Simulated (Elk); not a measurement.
# ZnFe3C: which magnetic order is lowest, part 2 of 2

Does ZnFe3C prefer parallel or opposed moments, or none?

Elk 11.2.3 (patched build); PBE; all-electron APW+lo, Dirac cores, scalar-relativistic bands.

So far. Step 2 (Start 1: ferro +++): After 21 cycles the largest moment stands at 1.46 μB.

## (3) Order 2, typed as ferri ++-

Reversing part of the moments tests the sign of the couplings between them.

elk.in

```
tasks
  0

xctype
  20

rgkmax
  7.0

nempty
  14

swidth
  0.005

reducebf
  0.5

epsengy
  1e-05

maxscl
  100

lmaxi
  2

spinpol
  .true.

sppath
  './'

avec
  7.12972879834 0.00000000000 0.00000000000
  0.00000000000 7.12972879834 0.00000000000
  0.00000000000 0.00000000000 7.12972879834

atoms
  3
  'Zn.in'
  1
  0.0000000000 0.0000000000 0.0000000000   0.000000 0.000000 0.000000
  'Fe.in'
  3
  0.5000000000 0.0000000000 0.5000000000   0.000000 0.000000 -0.140000
  0.0000000000 0.5000000000 0.5000000000   0.000000 0.000000 -0.140000
  0.5000000000 0.5000000000 0.0000000000   0.000000 0.000000 0.140000
  'C.in'
  1
  0.5000000000 0.5000000000 0.5000000000   0.000000 0.000000 0.000000

ngridk
  6 6 6
```

Command:

```bash
OMP_NUM_THREADS=2 elk
```

Numbers of over 12 decimals in the logs are rounded to 6 here.

The program printed:

```text
Warning(linengy): could not find 1 linearisation energies in s.c. loop 1
Warning(linengy): could not find 1 linearisation energies in s.c. loop 2
Warning(linengy): could not find 1 linearisation energies in s.c. loop 3
Warning(linengy): could not find 1 linearisation energies in s.c. loop 4
Warning(linengy): could not find 1 linearisation energies in s.c. loop 5
Warning(linengy): could not find 1 linearisation energies in s.c. loop 6
Warning(linengy): could not find 1 linearisation energies in s.c. loop 7
Warning(linengy): could not find 1 linearisation energies in s.c. loop 8
Warning(linengy): could not find 1 linearisation energies in s.c. loop 9
Warning(linengy): could not find 1 linearisation energies in s.c. loop 10
Warning(linengy): could not find 1 linearisation energies in s.c. loop 11
Warning(linengy): could not find 1 linearisation energies in s.c. loop 12
Warning(linengy): could not find 1 linearisation energies in s.c. loop 13
Warning(linengy): could not find 1 linearisation energies in s.c. loop 14
Warning(linengy): could not find 1 linearisation energies in s.c. loop 15
Warning(linengy): could not find 1 linearisation energies in s.c. loop 16
Warning(linengy): could not find 1 linearisation energies in s.c. loop 17
Warning(linengy): could not find 1 linearisation energies in s.c. loop 18
Warning(linengy): could not find 1 linearisation energies in s.c. loop 19
Warning(linengy): could not find 1 linearisation energies in s.c. loop 20
Warning(linengy): could not find 1 linearisation energies in s.c. loop 21
Warning(linengy): could not find 1 linearisation energies in s.c. loop 22
Warning(linengy): could not find 1 linearisation energies in s.c. loop 23
Warning(linengy): could not find 1 linearisation energies in s.c. loop 24
Warning(linengy): could not find 1 linearisation energies in s.c. loop 25
Warning(linengy): could not find 1 linearisation energies in s.c. loop 26
Warning(linengy): could not find 1 linearisation energies in s.c. loop 27
Warning(linengy): could not find 1 linearisation energies in s.c. loop 28
Warning(linengy): could not find 1 linearisation energies in s.c. loop 29
Warning(linengy): could not find 1 linearisation energies in s.c. loop 30
Warning(linengy): could not find 1 linearisation energies in s.c. loop 31
Warning(linengy): could not find 1 linearisation energies in s.c. loop 32
Warning(linengy): could not find 1 linearisation energies in s.c. loop 33
Warning(linengy): could not find 1 linearisation energies in s.c. loop 34
Warning(linengy): could not find 1 linearisation energies in s.c. loop 35
Warning(linengy): could not find 1 linearisation energies in s.c. loop 36
Warning(linengy): could not find 1 linearisation energies in s.c. loop 37
Warning(linengy): could not find 1 linearisation energies in s.c. loop 38
Warning(linengy): could not find 1 linearisation energies in s.c. loop 39
Warning(linengy): could not find 1 linearisation energies in s.c. loop 40
Warning(linengy): could not find 1 linearisation energies in s.c. loop 41
Warning(linengy): could not find 1 linearisation energies in s.c. loop 42
Warning(linengy): could not find 1 linearisation energies in s.c. loop 43

--- INFO.OUT ---
┌─────────────────────────┐
│ Elk code version 11.2.3 │
└─────────────────────────┘

All units are atomic (Hartree, Bohr, etc.)

┌─────────────────────────────────────────────────┐
│ Ground-state run starting from atomic densities │
└─────────────────────────────────────────────────┘

Lattice vectors :
   7.129728798       0.000000000       0.000000000
   0.000000000       7.129728798       0.000000000
   0.000000000       0.000000000       7.129728798

Species : 1 (Zn)
 parameters loaded from : Zn.in
 name : zinc
 nuclear charge    :   -30.00000000
 electronic charge :    30.00000000
 atomic mass :    119233.3130
 muffin-tin radius :    2.400000000
 number of radial points in muffin-tin :    993
 inner part over the whole radius :   0.9843840322E-02
 number on inner part of muffin-tin    :    701
 approximate nuclear radius :   0.7484757725E-04
 number of mesh points to nuclear radius :    337
 atomic positions (lattice), magnetic fields (Cartesian) :
  1 :   0.00000000  0.00000000  0.00000000    0.00000000  0.00000000  0.00000000

Species : 2 (Fe)
 parameters loaded from : Fe.in
 name : iron
 nuclear charge    :   -26.00000000
 electronic charge :    26.00000000
 atomic mass :    101799.2075
 muffin-tin radius :    2.008493942
 number of radial points in muffin-tin :    993
 inner part over the whole radius :   0.9954586961E-02
 number on inner part of muffin-tin    :    697
 approximate nuclear radius :   0.7160107270E-04
 number of mesh points to nuclear radius :    335
 atomic positions (lattice), magnetic fields (Cartesian) :
  1 :   0.50000000  0.00000000  0.50000000    0.00000000  0.00000000 -0.14000000
  2 :   0.00000000  0.50000000  0.50000000    0.00000000  0.00000000 -0.14000000
  3 :   0.50000000  0.50000000  0.00000000    0.00000000  0.00000000  0.14000000

Species : 3 (C)
 parameters loaded from : C.in
 name : carbon
 nuclear charge    :   -6.000000000
 electronic charge :    6.000000000
 atomic mass :    21894.16674
 muffin-tin radius :    1.506370457
 number of radial points in muffin-tin :    593
 inner part over the whole radius :   0.9989515899E-02
 number on inner part of muffin-tin    :    404
[...]
Total number of k-points :       40

Muffin-tin radius times maximum |G+k| :    7.000000000
 using average radius
Maximum |G+k| for APW functions       :    3.524015360
Maximum (1/2)|G+k|²                   :    6.209342128
Maximum |G| for potential and density :    12.00000000
Constant for pseudocharge density :    7
 order of it for each species :   14  14  14
 order of it for pair densities of each species (exact exchange by exxq0 0: 14) :   14  10   4
Radial integration step length :    1

G-vector grid sizes :     28    28    28
Number of G-vectors :    10635

Maximum angular momentum used for
 APW functions            :    8
 outer part of muffin-tin :    6
 inner part of muffin-tin :    2

Number of empty states         :     70
Total number of valence states :    212
Total number of core states    :     44

Third-order local-orbitals added for an l without core states : T
Total number of local-orbitals :     99

Exchange-correlation functional :     20     0     0
 Perdew-Burke-Ernzerhof, Phys. Rev. Lett. 77, 3865 (1996)
 gradient requirement :    1
 generalised gradient approximation (GGA)

Smearing type :    3
 Fermi-Dirac
Smearing width :   0.5000000000E-02
Effective electronic temperature (K) :    1578.875124

Mixing type :    3
 Broyden mixing, J. Phys. A: Math. Gen. 17, L317 (1984)

Kohn-Sham potential initialised from atomic data

┌──────────────────────────────┐
│ Self-consistent loop started │
└──────────────────────────────┘

┌─────────────────┐
│ Loop number : 1 │
└─────────────────┘

Energies :
 Fermi                       :     0.250134
 sum of occupied eigenvalues :     -3259.1346076697
 electron kinetic            :      5727.3849673020
 core electron kinetic       :      5096.9923407787
 Coulomb                     :     -11136.547903239
 Coulomb potential           :     -8675.9016632864
 nuclear-nuclear             :     -973.18913862154
 electron-nuclear            :     -11682.977519134
 Hartree                     :      1519.6187545164
 Madelung                    :     -6798.5970715956
 xc potential                :     -310.25900562686
 xc effective B-field        :    -0.323845
 external B-field            :      0.000000
 exchange                    :     -239.07732074366
 correlation                 :     -5.302611
 electron entropic           :    -0.10399504300133E-01
 total energy                :     -5653.5532670815
 (external B-field energy excluded from total)

Density of states at Fermi energy :    126.5278293
 (states/Hartree/unit cell)

Estimated indirect band gap :   0.2909671996E-03
 from k-point 14 to k-point 23
Estimated direct band gap   :   0.1954220062E-02
 at k-point 11

Charges :
 core                        :    44.00000000
 valence                     :    70.00000000
 interstitial                :    7.881390894
 muffin-tins (core leakage)
  species : 1 (Zn)
   atom 1                    :    28.49496805     (  0.8873514073E-04)
  species : 2 (Fe)
   atom 1                    :    24.14053962     ( -0.2155230163E-06)
   atom 2                    :    24.14053962     ( -0.2155230163E-06)
   atom 3                    :    23.97562038     ( -0.2155230163E-06)
  species : 3 (C)
   atom 1                    :    5.366941423     (  0.4716464869E-04)
 total in muffin-tins        :    106.1186091
 total calculated charge     :    113.9994815
 total charge                :    114.0000000
 error                       :   0.5185483405E-03

Moments :
 interstitial                :   0.1819788517E-02
 muffin-tins
  species : 1 (Zn)
   atom 1                    :  -0.2483047239E-02
  species : 2 (Fe)
   atom 1                    :    2.251674023
   atom 2                    :    2.251674023
   atom 3                    :   -2.236963212
  species : 3 (C)
   atom 1                    :  -0.5948680806E-02
 total in muffin-tins        :    2.257953106
 total moment                :    2.259772895

[... earlier loops left out ...]

┌──────────────────┐
│ Loop number : 43 │
└──────────────────┘

Energies :
 Fermi                       :     0.349270
 sum of occupied eigenvalues :     -3250.3281237147
 electron kinetic            :      5737.2250011642
 core electron kinetic       :      5096.8142681694
 Coulomb                     :     -11144.893682715
 Coulomb potential           :     -8669.5232616251
 nuclear-nuclear             :     -973.18913862154
 electron-nuclear            :     -11706.019285743
 Hartree                     :      1534.3147416498
 Madelung                    :     -6810.1320519023
 xc potential                :     -317.88239434082
 xc effective B-field        :    -0.147469
 external B-field            :      0.000000
 exchange                    :     -239.59844620855
 correlation                 :     -5.328532
 electron entropic           :    -0.93874961238801E-02
 total energy                :     -5652.6050469655
 (external B-field energy excluded from total)

Density of states at Fermi energy :    108.6871341
 (states/Hartree/unit cell)

Estimated indirect band gap :   0.8772658263E-03
 from k-point 11 to k-point 21
Estimated direct band gap   :   0.1613477284E-02
 at k-point 11

Charges :
 core                        :    44.00000000
 valence                     :    70.00000000
 interstitial                :    7.818383289
 muffin-tins (core leakage)
  species : 1 (Zn)
   atom 1                    :    29.04827375     (  0.8145223669E-04)
  species : 2 (Fe)
   atom 1                    :    24.19427453     ( -0.2155257182E-06)
   atom 2                    :    24.19427453     ( -0.2155257182E-06)
   atom 3                    :    24.19431323     ( -0.2155256187E-06)
  species : 3 (C)
   atom 1                    :    4.550480672     (  0.4789056170E-04)
 total in muffin-tins        :    106.1816167
 total calculated charge     :    113.9994683
 total charge                :    114.0000000
 error                       :   0.5317258444E-03

Moments :
 interstitial                :  -0.4625357150E-01
 muffin-tins
  species : 1 (Zn)
   atom 1                    :  -0.7306392938E-01
  species : 2 (Fe)
   atom 1                    :    1.461956064
   atom 2                    :    1.461956064
   atom 3                    :    1.461606303
  species : 3 (C)
   atom 1                    :  -0.1079927960
 total in muffin-tins        :    4.204461705
 total moment                :    4.158208134

┌──────────────────────────────┐
│ Self-consistent loop stopped │
└──────────────────────────────┘

Wrote STATE.OUT
```

The job ended after 18 min (2 threads of Arm Neoverse V1, shared host; peak memory 0.27 GiB).

Spin moment in the muffin-tin sphere by atom:

| atom | spin moment in the muffin-tin sphere (μB) |
| --- | --- |
| Zn1 | -0.07 |
| Fe2 | 1.46 |
| Fe3 | 1.46 |
| Fe4 | 1.46 |
| C5 | -0.11 |

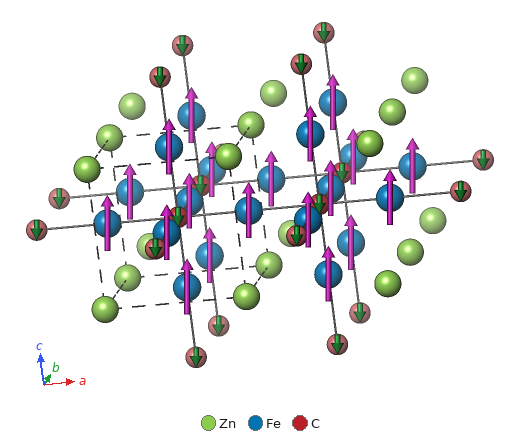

Spin moment in the muffin-tin sphere as arrows, the longest 1.46 μB. Up and down stand for the sign. Arrows give size and sign along the axis of quantisation, drawn up and down the page. Each arrow also spans its atom, so small moments look longer than they are. The two directions have two colours. 2×2×1 cells are drawn. Some periodic images of atoms are drawn too.

This step gave:

| Property | Result |
| --- | --- |
| density of states at the Fermi level | 3.994 states/eV/cell |
| moment between the spheres | -0.04625 μB |
| magnetization | 4.158 μB |
| final state | ferromagnetic |

On 1 Fe atom the moment turned against its typed sign.

It lies level with the first start, and its largest moment is 1.46 μB against 1.46 μB.

## (4) Order 3, typed as no spin polarisation

This run holds no moments, which gives a state to set the others against.

elk.in

```
tasks
  0

xctype
  20

rgkmax
  7.0

nempty
  14

swidth
  0.005

epsengy
  1e-05

maxscl
  100

lmaxi
  2

sppath
  './'

avec
  7.12972879834 0.00000000000 0.00000000000
  0.00000000000 7.12972879834 0.00000000000
  0.00000000000 0.00000000000 7.12972879834

atoms
  3
  'Zn.in'
  1
  0.0000000000 0.0000000000 0.0000000000   0.000000 0.000000 0.000000
  'Fe.in'
  3
  0.5000000000 0.0000000000 0.5000000000   0.000000 0.000000 0.000000
  0.0000000000 0.5000000000 0.5000000000   0.000000 0.000000 0.000000
  0.5000000000 0.5000000000 0.0000000000   0.000000 0.000000 0.000000
  'C.in'
  1
  0.5000000000 0.5000000000 0.5000000000   0.000000 0.000000 0.000000

ngridk
  6 6 6
```

Command:

```bash
OMP_NUM_THREADS=2 elk
```

The program printed:

```text
Warning(linengy): could not find 1 linearisation energies in s.c. loop 1
Warning(linengy): could not find 1 linearisation energies in s.c. loop 2
Warning(linengy): could not find 1 linearisation energies in s.c. loop 3
Warning(linengy): could not find 1 linearisation energies in s.c. loop 4
Warning(linengy): could not find 1 linearisation energies in s.c. loop 5
Warning(linengy): could not find 1 linearisation energies in s.c. loop 6
Warning(linengy): could not find 1 linearisation energies in s.c. loop 7
[...]
species : 2 (Fe)
   atom 1                    :    24.19695657     ( -0.2155257359E-06)
   atom 2                    :    24.19695657     ( -0.2155257359E-06)
   atom 3                    :    24.19695657     ( -0.2155257359E-06)
  species : 3 (C)
   atom 1                    :    4.548810166     (  0.4786736996E-04)
 total in muffin-tins        :    106.1769286
 total calculated charge     :    113.9995758
 total charge                :    114.0000000
 error                       :   0.4242288133E-03

┌──────────────────────────────┐
│ Self-consistent loop stopped │
└──────────────────────────────┘

Wrote STATE.OUT

[key lines of the parts left out:]
total energy                :     -5652.5900900589
```

Elapsed: 30 s, on 2 threads; peak memory 0.11 GiB.

Read from the output:

* density of states at the Fermi level: 8.245 states/eV/cell
* final state: non-magnetic (no spin polarisation)

It lies 136 meV a seeded atom over the first start.

## (5) The states side by side

These are free energies at a smearing of 0.136 eV, so its entropy term is in the differences. They are divided by the number of seeded atoms, so that cells of unlike size compare.

Orders:

| start | final state | typed order kept | energy over the lowest (meV a seeded atom) | largest sphere moment (μB) | net moment (μB a primitive cell) | DOS at the Fermi level (states/eV a primitive cell) | mesh matched | CPU time (s) |
| --- | --- | --- | --- | --- | --- | --- | --- | --- |
| ferro +++ | ferromagnetic | yes | 0 | 1.462 | 4.158 | 3.994 | yes | 537 |
| ferri ++- | ferromagnetic | no | 0.08648 | 1.462 | 4.158 | 3.994 | yes | 2184 |
| no spin polarisation | non-magnetic | - | 135.8 | 0 | 0 | 8.245 | yes | 57.75 |

## (6) Outcome

* lowest state found: ferromagnetic (typed ferro +++)
* largest site moment: 1.46 μB
* next state: non-magnetic, 136 meV a seeded atom higher
* energy gained by spin polarisation: 136 meV a seeded atom

**Reading.** The lowest state found is ferromagnetic, reached from the start ferro +++, with moments up to 1.46 μB. All starts that keep moments end in one and the same state, so no two orders were compared. 1 start left the typed pattern (a sign turned or a seeded moment died), so such an energy belongs to the state reached, not the one typed. Only 3 starts are shown; other collinear patterns, canted and longer-period orders are not. A linearisation energy was not found in some loops, which can move the energies.

[Logs and program files are shortened in this print: banners, set-up blocks, solver, clock and traceback lines can be left out without a mark of their own.]

[Logs are printed without paths, hosts, clocks, repeated set-up lines and the standing remarks that a program may print on its own settings, such as how far it seeks lower states.]

[Hosts, paths, dates, database ids (printed as entryN), source tags and the programs' standing remarks are cut or masked in the printed files.]

[Where a cell is said to come from a database of computed structures, the database is the Materials Project.]
